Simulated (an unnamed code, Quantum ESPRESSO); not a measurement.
# Quantum ESPRESSO and the unnamed code on the carriers of AlP

Aim: do two plane-wave programs agree on the gap, masses and deformation potentials of AlP?

Program: Quantum ESPRESSO 7.5 and the unnamed code. Level of theory: DFT LDA, scalar-relativistic, plane waves, PseudoDojo norm-conserving pseudopotentials. Results are calculated unless marked as measured.

## (1) Set-up

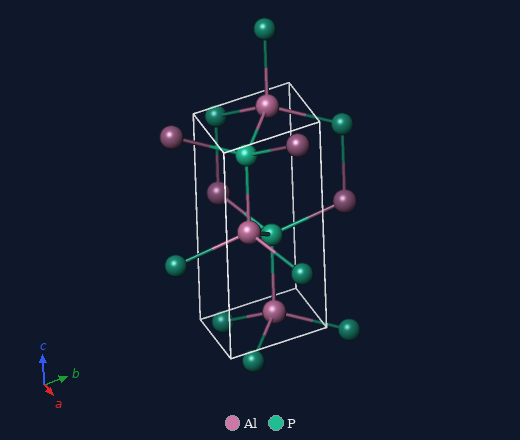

The starting structure, seen slightly off an axis (aluminium pink, phosphorus teal). Some periodic images of atoms are drawn too.

## (2) Ground state, Quantum ESPRESSO

The self-consistent density of the unstrained cell, on which its band runs build.

File scf.in:

```
&control
   calculation = 'scf'
   prefix = 'x'
   outdir = './tmp'
   pseudo_dir = './pseudo'
   tprnfor = .true.
   tstress = .true.
/
&system
   ibrav = 0
   nat = 4
   ntyp = 2
   ecutwfc = 48.0
   occupations = 'fixed'
   nbnd = 10
/
&electrons
   conv_thr = 1.0d-12
   mixing_beta = 0.7
   electron_maxstep = 100
/
ATOMIC_SPECIES
 Al     26.9815  Al.upf
 P      30.9738  P.upf
CELL_PARAMETERS angstrom
     3.829680231    0.000000000    0.000000000
    -1.914840115    3.316600368    0.000000000
     0.000000000    0.000000000    6.289820807
ATOMIC_POSITIONS crystal
 Al     0.333333333   0.666666667   0.000130265
 Al     0.666666667   0.333333333   0.500130265
 P      0.333333333   0.666666667   0.374869735
 P      0.666666667   0.333333333   0.874869735
K_POINTS automatic
 9 9 4 0 0 0
```

Run with:

```
$ OMP_NUM_THREADS=1 mpirun -n 4 pw.x -nk 4 -in scf.in > scf.out
```

The program printed:

```text
Program PWSCF v.7.5

     This program is part of the open-source Quantum ESPRESSO suite
     for quantum simulation of materials; please cite
         "P. Giannozzi et al., J. Phys.:Condens. Matter 21 395502 (2009);
         "P. Giannozzi et al., J. Phys.:Condens. Matter 29 465901 (2017);
         "P. Giannozzi et al., J. Chem. Phys. 152 154105 (2020);
     in publications or presentations arising from this work. More details at

     Message from routine setup:
     using ibrav=0 with symmetry is DISCOURAGED, use correct ibrav instead

     G-vector sticks info
     --------------------
     sticks:   dense  smooth     PW     G-vecs:    dense   smooth      PW
     Sum         685     685    199                24185    24185    3959

     Using Slab Decomposition

     bravais-lattice index     =            0
     lattice parameter (alat)  =       7.2370  a.u.
     unit-cell volume          =     539.1263 (a.u.)^3
     number of atoms/cell      =            4
     number of atomic types    =            2
     number of electrons       =        16.00
     number of Kohn-Sham states=           10
     kinetic-energy cutoff     =      48.0000  Ry
     charge density cutoff     =     192.0000  Ry
     scf convergence threshold =      1.0E-12
     mixing beta               =       0.7000
     number of iterations used =            8  plain     mixing
     Exchange-correlation= SLA  PW   NOGX NOGC
                           (   1   4   0   0   0   0   0)

     celldm(1)=   7.237047  celldm(2)=   0.000000  celldm(3)=   0.000000
     celldm(4)=   0.000000  celldm(5)=   0.000000  celldm(6)=   0.000000

     crystal axes: (cart. coord. in units of alat)
               a(1) = (   1.000000   0.000000   0.000000 )
               a(2) = (  -0.500000   0.866025   0.000000 )
               a(3) = (   0.000000   0.000000   1.642388 )

     reciprocal axes: (cart. coord. in units 2 pi/alat)
               b(1) = (  1.000000  0.577350 -0.000000 )
               b(2) = (  0.000000  1.154701  0.000000 )
               b(3) = (  0.000000 -0.000000  0.608870 )

     PseudoPot. # 1 for Al read from file:
     ./pseudo/Al.upf
     Pseudo is Norm-conserving + core correction, Zval =  3.0
     Using radial grid of 1854 points,  6 beta functions with:
                l(1) =   0
                l(2) =   0
                l(3) =   1
                l(4) =   1
                l(5) =   2
                l(6) =   2

     PseudoPot. # 2 for P  read from file:
     ./pseudo/P.upf
     Pseudo is Norm-conserving + core correction, Zval =  5.0
     Using radial grid of 1298 points,  6 beta functions with:
                l(1) =   0
                l(2) =   0
                l(3) =   1
                l(4) =   1
                l(5) =   2
                l(6) =   2

     atomic species   valence    mass     pseudopotential
     Al                3.00    26.98150     Al( 1.00)
     P                 5.00    30.97380     P ( 1.00)

     12 Sym. Ops. (no inversion) found ( 6 have fractional translation)

   Cartesian axes

     site n.     atom                  positions (alat units)
         1        Al     tau(   1) = (  -0.0000000   0.5773503   0.0002139  )
         2        Al     tau(   2) = (   0.5000000   0.2886751   0.8214079  )
         3        P      tau(   3) = (  -0.0000000   0.5773503   0.6156815  )
         4        P      tau(   4) = (   0.5000000   0.2886751   1.4368755  )

     number of k points=    36
                       cart. coord. in units 2pi/alat
        k(    1) = (   0.0000000   0.0000000   0.0000000), wk =   0.0061728
        k(    2) = (   0.0000000   0.0000000   0.1522174), wk =   0.0123457
        k(    3) = (   0.0000000   0.0000000  -0.3044348), wk =   0.0061728
        k(    4) = (   0.0000000   0.1283001   0.0000000), wk =   0.0370370
        k(    5) = (   0.0000000   0.1283001   0.1522174), wk =   0.0740741
        k(    6) = (   0.0000000   0.1283001  -0.3044348), wk =   0.0370370
        k(    7) = (   0.0000000   0.2566001   0.0000000), wk =   0.0370370
        k(    8) = (   0.0000000   0.2566001   0.1522174), wk =   0.0740741
        k(    9) = (   0.0000000   0.2566001  -0.3044348), wk =   0.0370370
        k(   10) = (   0.0000000   0.3849002   0.0000000), wk =   0.0370370
        k(   11) = (   0.0000000   0.3849002   0.1522174), wk =   0.0740741
        k(   12) = (   0.0000000   0.3849002  -0.3044348), wk =   0.0370370
        k(   13) = (   0.0000000   0.5132002   0.0000000), wk =   0.0370370
        k(   14) = (   0.0000000   0.5132002   0.1522174), wk =   0.0740741
        k(   15) = (   0.0000000   0.5132002  -0.3044348), wk =   0.0370370
        k(   16) = (   0.1111111   0.1924501   0.0000000), wk =   0.0370370
[...]
k(   29) = (   0.2222222   0.3849002   0.1522174), wk =   0.0740741
        k(   30) = (   0.2222222   0.3849002  -0.3044348), wk =   0.0370370
        k(   31) = (   0.2222222   0.5132002   0.0000000), wk =   0.0740741
        k(   32) = (   0.2222222   0.5132002   0.1522174), wk =   0.1481481
        k(   33) = (   0.2222222   0.5132002  -0.3044348), wk =   0.0740741
        k(   34) = (   0.3333333   0.5773503   0.0000000), wk =   0.0123457
        k(   35) = (   0.3333333   0.5773503   0.1522174), wk =   0.0246914
        k(   36) = (   0.3333333   0.5773503  -0.3044348), wk =   0.0123457

     Dense  grid:    24185 G-vectors     FFT dimensions: (  32,  32,  54)

     Initial potential from superposition of free atoms

     starting charge      15.9954, renormalised to      16.0000
     Starting wfcs are   16 randomized atomic wfcs

     per-process dynamical memory:    22.4 Mb

     Self-consistent Calculation

     iteration #  1     ecut=    48.00 Ry     beta= 0.70
     Davidson diagonalization with overlap
     ethr =  1.00E-02,  avg # of iterations =  3.9

     total energy              =     -37.39955437 Ry
     estimated scf accuracy    <       0.18417311 Ry

     iteration #  2     ecut=    48.00 Ry     beta= 0.70
     Davidson diagonalization with overlap
     ethr =  1.15E-03,  avg # of iterations =  2.2

     total energy              =     -37.44487471 Ry
     estimated scf accuracy    <       0.02159450 Ry

     iteration #  3     ecut=    48.00 Ry     beta= 0.70
     Davidson diagonalization with overlap
     ethr =  1.35E-04,  avg # of iterations =  5.2

     total energy              =     -37.44759139 Ry
     estimated scf accuracy    <       0.00110202 Ry

     iteration #  4     ecut=    48.00 Ry     beta= 0.70
     Davidson diagonalization with overlap
     ethr =  6.89E-06,  avg # of iterations =  7.8

     total energy              =     -37.44795783 Ry
[...]
iteration # 11     ecut=    48.00 Ry     beta= 0.70
     Davidson diagonalization with overlap
     ethr =  1.46E-10,  avg # of iterations =  2.0

     total energy              =     -37.44801784 Ry
     estimated scf accuracy    <          4.0E-09 Ry

     iteration # 12     ecut=    48.00 Ry     beta= 0.70
     Davidson diagonalization with overlap
     ethr =  2.53E-11,  avg # of iterations =  1.2

     total energy              =     -37.44801784 Ry
     estimated scf accuracy    <          6.7E-10 Ry

     iteration # 13     ecut=    48.00 Ry     beta= 0.70
     Davidson diagonalization with overlap
     ethr =  4.21E-12,  avg # of iterations =  2.0

     total energy              =     -37.44801784 Ry
     estimated scf accuracy    <          3.9E-11 Ry

     iteration # 14     ecut=    48.00 Ry     beta= 0.70
     Davidson diagonalization with overlap
     ethr =  2.46E-13,  avg # of iterations =  3.7

     total energy              =     -37.44801784 Ry
     estimated scf accuracy    <          3.3E-12 Ry

     iteration # 15     ecut=    48.00 Ry     beta= 0.70
     Davidson diagonalization with overlap
     ethr =  1.00E-13,  avg # of iterations =  1.2

     total energy              =     -37.44801784 Ry
     estimated scf accuracy    <          1.4E-11 Ry

     iteration # 16     ecut=    48.00 Ry     beta= 0.70
     Davidson diagonalization with overlap
     ethr =  1.00E-13,  avg # of iterations =  1.0

     total energy              =     -37.44801784 Ry
     estimated scf accuracy    <          3.9E-12 Ry

     iteration # 17     ecut=    48.00 Ry     beta= 0.70
     Davidson diagonalization with overlap
     ethr =  1.00E-13,  avg # of iterations =  1.4

     End of self-consistent calculation

          k = 0.0000 0.0000 0.0000 (  3009 PWs)   bands (ev):

    -6.6171  -4.8783  -0.6619   4.1687   4.1687   4.9972   5.1218   5.1218
     7.4686   8.3797

          k = 0.0000 0.0000 0.1522 (  2978 PWs)   bands (ev):

    -6.4402  -5.2658   0.0712   3.7356   4.2864   4.2864   4.9553   4.9553
     7.6863   9.0180

          k = 0.0000 0.0000-0.3044 (  3002 PWs)   bands (ev):

    -5.9412  -5.9412   1.7476   1.7476   4.5970   4.5970   4.5970   4.5970
     8.2989   8.2989

          k = 0.0000 0.1283 0.0000 (  3002 PWs)   bands (ev):

    -6.4925  -4.7838  -0.5508   3.3133   3.9437   4.3464   4.8876   5.0170
     8.0790   8.8518

          k = 0.0000 0.1283 0.1522 (  2995 PWs)   bands (ev):

    -6.3175  -5.1613   0.1516   3.4219   3.5267   4.0711   4.5289   4.8201
     8.2288   9.0906

          k = 0.0000 0.1283-0.3044 (  3012 PWs)   bands (ev):

    -5.8248  -5.8248   1.7313   1.7313   3.9337   3.9337   4.4126   4.4126
     8.7488   8.7488

          k = 0.0000 0.2566 0.0000 (  3016 PWs)   bands (ev):

    -6.1323  -4.5329  -0.2606   1.9263   2.9524   3.5005   4.5028   4.7373
     7.8007   9.2367

          k = 0.0000 0.2566 0.1522 (  3022 PWs)   bands (ev):

    -5.9641  -4.8745   0.2839   2.1827   2.4434   3.6407   4.2388   4.4975
     7.7533   8.9398

          k = 0.0000 0.2566-0.3044 (  3022 PWs)   bands (ev):

    -5.4942  -5.4942   1.3648   1.3648   3.1504   3.1504   4.0231   4.0231
     8.2237   8.2237

          k = 0.0000 0.3849 0.0000 (  3038 PWs)   bands (ev):

    -5.5907  -4.2536  -0.1048   1.0879   1.6427   3.1129   3.8322   4.4429
     7.2631   8.7967

          k = 0.0000 0.3849 0.1522 (  3025 PWs)   bands (ev):

    -5.4387  -4.5120  -0.0281   1.0961   1.8165   3.2603   3.9989   4.1779
     7.2519   8.0348

          k = 0.0000 0.3849-0.3044 (  3032 PWs)   bands (ev):

    -5.0247  -5.0247   0.3977   0.3977   3.1584   3.1584   3.6656   3.6656
     7.6309   7.6309

          k = 0.0000 0.5132 0.0000 (  3042 PWs)   bands (ev):

    -5.0424  -4.1797  -0.3616   0.6577   1.3905   2.8991   3.1238   4.2681
     6.9514   8.4434

          k = 0.0000 0.5132 0.1522 (  3029 PWs)   bands (ev):

    -4.9229  -4.3069  -0.5198   0.2028   2.1152   3.0495   3.6139   3.9924
     7.1165   7.4258

          k = 0.0000 0.5132-0.3044 (  3026 PWs)   bands (ev):

    -4.6205  -4.6205  -0.3805  -0.3805   3.3734   3.3734   3.4644   3.4644
     7.3367   7.3367

          k = 0.1111 0.1925 0.0000 (  3020 PWs)   bands (ev):

    -6.2497  -4.6102  -0.3468   2.3969   3.1225   3.7290   4.6549   4.6650
     8.6478   8.9204

          k = 0.1111 0.1925 0.1522 (  3020 PWs)   bands (ev):

[...]
k = 0.1111 0.1925-0.3044 (  3008 PWs)   bands (ev):

[...]
k = 0.1111 0.3208 0.0000 (  3031 PWs)   bands (ev):

[...]
k = 0.1111 0.3208 0.1522 (  3027 PWs)   bands (ev):

[...]
k = 0.1111 0.3208-0.3044 (  3028 PWs)   bands (ev):

[...]
k = 0.1111 0.4491 0.0000 (  3021 PWs)   bands (ev):

[...]
k = 0.1111 0.4491 0.1522 (  3032 PWs)   bands (ev):

[...]
k = 0.1111 0.4491-0.3044 (  3044 PWs)   bands (ev):

[...]
k = 0.1111 0.5774 0.0000 (  3034 PWs)   bands (ev):

[...]
k = 0.1111 0.5774 0.1522 (  3038 PWs)   bands (ev):

[...]
k = 0.1111 0.5774-0.3044 (  3022 PWs)   bands (ev):

[...]
k = 0.2222 0.3849 0.0000 (  3018 PWs)   bands (ev):

[...]
k = 0.2222 0.3849 0.1522 (  3036 PWs)   bands (ev):

    -5.1524  -4.3542  -0.0470   0.8192   2.0754   2.1417   3.0957   3.9849
     8.4475   8.5764

          k = 0.2222 0.3849-0.3044 (  3032 PWs)   bands (ev):

    -4.7842  -4.7842   0.2246   0.2246   2.4583   2.4583   3.5072   3.5072
     8.3782   8.3782

          k = 0.2222 0.5132 0.0000 (  3029 PWs)   bands (ev):

    -4.7712  -4.1710  -0.0034   0.6418   1.3560   1.9105   2.9576   2.9931
     7.4991   9.5548

          k = 0.2222 0.5132 0.1522 (  3027 PWs)   bands (ev):

    -4.6752  -4.2429  -0.2409   0.2402   1.4863   2.5632   2.6861   3.5667
     8.0411   8.9420

          k = 0.2222 0.5132-0.3044 (  3048 PWs)   bands (ev):

    -4.4479  -4.4479  -0.2408  -0.2408   1.9550   1.9550   3.7467   3.7467
     8.0791   8.0791

          k = 0.3333 0.5774 0.0000 (  3012 PWs)   bands (ev):

    -4.3805  -4.3805   0.3943   0.3943   0.8550   2.4212   2.4212   2.5876
     7.1570  11.2550

          k = 0.3333 0.5774 0.1522 (  3051 PWs)   bands (ev):

    -4.3525  -4.3525   0.0151   0.0151   1.0313   2.2031   3.1273   3.1273
     7.9379   9.2950

          k = 0.3333 0.5774-0.3044 (  3042 PWs)   bands (ev):

    -4.3234  -4.3234  -0.2604  -0.2604   1.5293   1.5293   3.8495   3.8495
     8.1365   8.1365

     highest occupied, lowest unoccupied level (ev):     5.1218    6.9514

!    total energy              =     -37.44801784 Ry
     estimated scf accuracy    <          1.8E-13 Ry

     The total energy is the sum of the following terms:
     one-electron contribution =       6.66759688 Ry
     hartree contribution      =       3.65882898 Ry
     xc contribution           =     -12.72288780 Ry
     ewald contribution        =     -35.05155589 Ry

     convergence has been achieved in  17 iterations

     Forces acting on atoms (cartesian axes, Ry/au):

     atom    1 type  1   force =     0.00000000    0.00000000    0.00000830
     atom    2 type  1   force =     0.00000000   -0.00000000    0.00000830
     atom    3 type  2   force =     0.00000000   -0.00000000   -0.00000830
     atom    4 type  2   force =     0.00000000    0.00000000   -0.00000830

     Total force =     0.000017     Total SCF correction =     0.000000

     Computing stress (Cartesian axis) and pressure

          total   stress  (Ry/bohr**3)                   (kbar)     P=       -0.01
  -0.00000038   0.00000000   0.00000000           -0.06        0.00        0.00
   0.00000000  -0.00000038   0.00000000            0.00       -0.06        0.00
   0.00000000   0.00000000   0.00000045            0.00        0.00        0.07

     Writing all to output data dir ./tmp/x.save/ :
     XML data file, charge density, pseudopotentials, collected wavefunctions

   JOB DONE.
```

Wall time 8.2 s (4 MPI ranks of Arm Neoverse V1, shared host); peak memory 0.08 GiB; 32 s of CPU time.

Numbers from this step:

| Item | Value |
| --- | --- |
| free energy | -509.5062 eV |
| energy per atom | -127.3766 eV |
| volume per atom | 19.97 Å³ |
| pressure | -0.001667 GPa |
| gap on the ground-state mesh | 1.830 eV |

At this level the gap is 1.83 eV on the k-mesh of the self-consistent run, which can miss the band edges.

(Continued in part 2 of 5.)

[Launcher and loader lines and one remark on files are left out of these logs.]

[Logs are printed without paths, hosts, clocks, repeated set-up lines and the standing remarks that a program may print on its own settings, such as how far it seeks lower states.]

[Hosts, paths, dates, database ids (printed as entryN), source tags and the programs' standing remarks are cut or masked in the printed files.]
